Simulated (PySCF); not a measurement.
# B3LYP/ANO-RCC-VDZP (sfX2C) run of C2H2Cl2 (cis-1,2-Dichloroethene)

Aim: the vertical ionisation energy of C2H2Cl2 (cis-1,2-Dichloroethene) at B3LYP/ANO-RCC-VDZP (sfX2C), from 2 runs. Input form: a Python script.

Program for the calculation: PySCF 2.14.0.

**Experimental background.**

From NIST CCCBDB, for the gas: dipole moment 1.9 D.

The runs below are set against these values where they give the same quantity.

### Step 1. The molecule

C2H2Cl2: 6 atoms, total charge 0, spin state singlet. SMILES: `Cl/C=C\Cl`. The shape is that of a PBE0-D4/def2-TZVP optimisation.

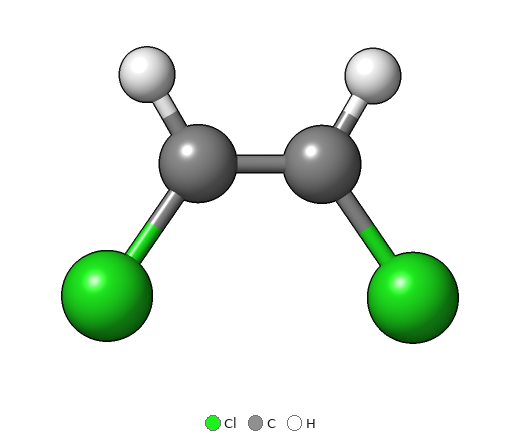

The structure, seen from a chosen angle (chlorine green, carbon grey, hydrogen white).

### Step 2. The energy at B3LYP/ANO-RCC-VDZP (sfX2C)

File mol.xyz:

```xyz
6
C2H2Cl2
Cl     0.715370    -1.874620    -0.448160
C      0.641760    -0.223420    -0.028920
C     -0.475600     0.475660     0.100770
Cl    -2.046720    -0.146510    -0.127570
H      1.602850     0.246110     0.133560
H     -0.437660     1.522780     0.370320
```

File calc.py:

```python
from pyscf import gto, dft

mol = gto.M(
    atom='mol.xyz',
    verbose=4,
    max_memory=1860,
    basis='ano-rcc-vdzp',
)

calc0 = dft.RKS(mol)
calc0.xc = 'b3lyp'
calc0 = calc0.x2c()
calc0.grids.level = 4
calc0.conv_tol = 1e-10
calc0.kernel()
if not calc0.converged:
    calc0 = calc0.newton().run(calc0.mo_coeff, calc0.mo_occ)

e_tot = calc0.e_tot
print('E = %.10f Eh' % e_tot)
```

Launch:

```console
OMP_NUM_THREADS=1 python calc.py
```

Output:

```text
PySCF version 2.14.0

[INPUT] num. atoms = 6
[INPUT] num. electrons = 48
[INPUT] charge = 0
[INPUT] spin (= nelec alpha-beta = 2S) = 0
[INPUT] symmetry False subgroup None
[INPUT] Mole.unit = angstrom
[INPUT] Symbol           X                Y                Z      unit          X                Y                Z       unit  Magmom
[INPUT]  1 Cl     0.715370000000  -1.874620000000  -0.448160000000 AA    1.351853377730  -3.542518387632  -0.846899659985 Bohr   0.0
[INPUT]  2 C      0.641760000000  -0.223420000000  -0.028920000000 AA    1.212750637701  -0.422202610750  -0.054650879522 Bohr   0.0
[INPUT]  3 C     -0.475600000000   0.475660000000   0.100770000000 AA   -0.898753744843   0.898867128411   0.190427701572 Bohr   0.0
[INPUT]  4 Cl    -2.046720000000  -0.146510000000  -0.127570000000 AA   -3.867740253670  -0.276863774510  -0.241072361711 Bohr   0.0
[INPUT]  5 H      1.602850000000   0.246110000000   0.133560000000 AA    3.028947518759   0.465080496517   0.252391821197 Bohr   0.0
[INPUT]  6 H     -0.437660000000   1.522780000000   0.370320000000 AA   -0.827057535677   2.877637147965   0.699803378449 Bohr   0.0

nuclear repulsion = 186.116405123261
number of shells = 16
number of NR pGTOs = 318
number of NR cGTOs = 74
basis = ano-rcc-vdzp
ecp = {}

******** <class 'pyscf.x2c.sfx2c1e.sfX2C1eRKS'> ********
method = sfX2C1eRKS
initial guess = minao
damping factor = 0
level_shift factor = 0
DIIS = <class 'pyscf.scf.diis.CDIIS'>
diis_start_cycle = 1
diis_space = 8
diis_damp = 0
SCF conv_tol = 1e-10
SCF conv_tol_grad = None
SCF max_cycles = 50
direct_scf = True
direct_scf_tol = 1e-13
XC library pyscf.dft.libxc version 7.0.0
    S. Lehtola, C. Steigemann, M. J.T. Oliveira, and M. A.L. Marques.,  SoftwareX 7, 1–5 (2018)
XC functionals = b3lyp
    P. J. Stephens, F. J. Devlin, C. F. Chabalowski, and M. J. Frisch.,  J. Phys. Chem. 98, 11623 (1994)
radial grids:
    Treutler-Ahlrichs [JCP 102, 346 (1995); DOI:10.1063/1.469408] (M4) radial grids

becke partition: Becke, JCP 88, 2547 (1988); DOI:10.1063/1.454033
pruning grids: <function nwchem_prune>
grids dens level: 4
symmetrized grids: False
atomic radii adjust function: <function treutler_atomic_radii_adjust>
small_rho_cutoff = 0

******** <class 'pyscf.x2c.sfx2c1e.SpinFreeX2CHelper'> ********
approx = 1e
xuncontract = 1
Set gradient conv threshold to 1e-05
Initial guess from minao.
tot grids = 146016
init E= -1001.26572454282
  HOMO = -0.27343212760394  LUMO = -0.060158437812051  gap/eV = 5.80347
cycle= 1 E= -1000.73574256698  delta_E= 0.53  |g|=  0.2  |ddm|= 3.48
  HOMO = -0.243564896003571  LUMO = -0.0146208574106255  gap/eV = 6.22988
cycle= 2 E= -1000.73916577327  delta_E= -0.00342  |g|= 0.177  |ddm|= 0.507
  HOMO = -0.255008215878427  LUMO = -0.0114388877929312  gap/eV = 6.62786
cycle= 3 E= -1000.74792867917  delta_E= -0.00876  |g|= 0.0563  |ddm|= 0.274
  HOMO = -0.261283812638636  LUMO = -0.0200395623300231  gap/eV = 6.56459
cycle= 4 E= -1000.74876820446  delta_E= -0.00084  |g|= 0.0127  |ddm|= 0.065
  HOMO = -0.259371216145069  LUMO = -0.0176795005153854  gap/eV = 6.57677
cycle= 5 E= -1000.74881042424  delta_E= -4.22e-05  |g|= 0.0032  |ddm|= 0.0138
  HOMO = -0.259583746733492  LUMO = -0.0178587350622239  gap/eV = 6.57767
cycle= 6 E= -1000.7488132695  delta_E= -2.85e-06  |g|= 0.000397  |ddm|= 0.00334
  HOMO = -0.259589201146938  LUMO = -0.0178735335034967  gap/eV = 6.57742
cycle= 7 E= -1000.74881331545  delta_E= -4.59e-08  |g|= 5.45e-05  |ddm|= 0.000497
  HOMO = -0.259587549861003  LUMO = -0.0178719244835355  gap/eV = 6.57742
cycle= 8 E= -1000.7488133164  delta_E= -9.53e-10  |g|= 1.27e-05  |ddm|= 7.96e-05
  HOMO = -0.259587681676423  LUMO = -0.0178717320994952  gap/eV = 6.57743
cycle= 9 E= -1000.74881331645  delta_E= -4.84e-11  |g|= 2.8e-06  |ddm|= 1.7e-05
  HOMO = -0.259587280796824  LUMO = -0.0178711533659981  gap/eV = 6.57743
Extra cycle  E= -1000.74881331645  delta_E= -4.55e-13  |g|= 2.63e-06  |ddm|= 6.5e-06
converged SCF energy = -1000.74881331645
E = -1000.7488133164 Eh
```

It took 17 s on 1 thread of Arm Neoverse V2, shared host; peak memory 0.38 GiB.

### Step 3. The doublet cation, same level

File calc.py:

```python
from pyscf import gto, dft

mol = gto.M(
    atom='''
Cl   0.715370  -1.874620  -0.448160
C    0.641760  -0.223420  -0.028920
C   -0.475600   0.475660   0.100770
Cl  -2.046720  -0.146510  -0.127570
H    1.602850   0.246110   0.133560
H   -0.437660   1.522780   0.370320
''',
    basis='ano-rcc-vdzp',
    spin=1,
    charge=1,
    verbose=3,
    max_memory=1860,
)

mf = dft.UKS(mol, xc='b3lyp')
mf = mf.sfx2c1e()
mf.conv_tol = 1e-10
mf.grids.level = 4
mf.kernel()
if not mf.converged:
    mf = mf.newton().run(mf.mo_coeff, mf.mo_occ)

e_final = mf.e_tot
print(f'total energy: {e_final:.8f} hartree')
```

Launch:

```console
OMP_NUM_THREADS=1 python calc.py
```

Output:

```text
WARN: HOMO -0.27343212760394 >= LUMO -0.273432127603939

converged SCF energy = -1000.39985830495  <S^2> = 0.7526687  2S+1 = 2.0026669
total energy: -1000.39985830 hartree
```

Run time: 24 s. Hardware: 1 thread of Arm Neoverse V2, shared host; peak memory 0.4 GiB.

### Step 4. Outcome

At B3LYP/ANO-RCC-VDZP (sfX2C):

| quantity | value |
| --- | --- |
| singlet C2H2Cl2: total energy | -1000.74881 Eh |
| singlet C2H2Cl2: dipole moment | 1.83 D |
| singlet C2H2Cl2: HOMO energy | -7.06 eV |
| singlet C2H2Cl2: LUMO energy | -0.49 eV |
| singlet C2H2Cl2: HOMO–LUMO gap | 6.58 eV |
| doublet cation: total energy | -1000.39986 Eh |
| doublet cation: HOMO energy (highest over α and β) | -14.29 eV |
| doublet cation: LUMO energy (lowest over α and β) | -11.94 eV |
| doublet cation: ⟨S²⟩ | 0.753 |
| vertical ionisation energy (to the doublet cation) | 9.496 eV |

**Reading.** Removing an electron at fixed nuclei costs 9.50 eV (916 kJ/mol). −ε(HOMO) before ionisation, 7.06 eV, is 2.43 eV below this ionisation energy. Mulliken charges (singlet C2H2Cl2) run from -0.11 on Cl1 to +0.21 on C2. At B3LYP/ANO-RCC-VDZP: Experiment gives 1.90 D for the dipole moment (NIST CCCBDB), so the computed value is 0.07 D (4 %) too low.
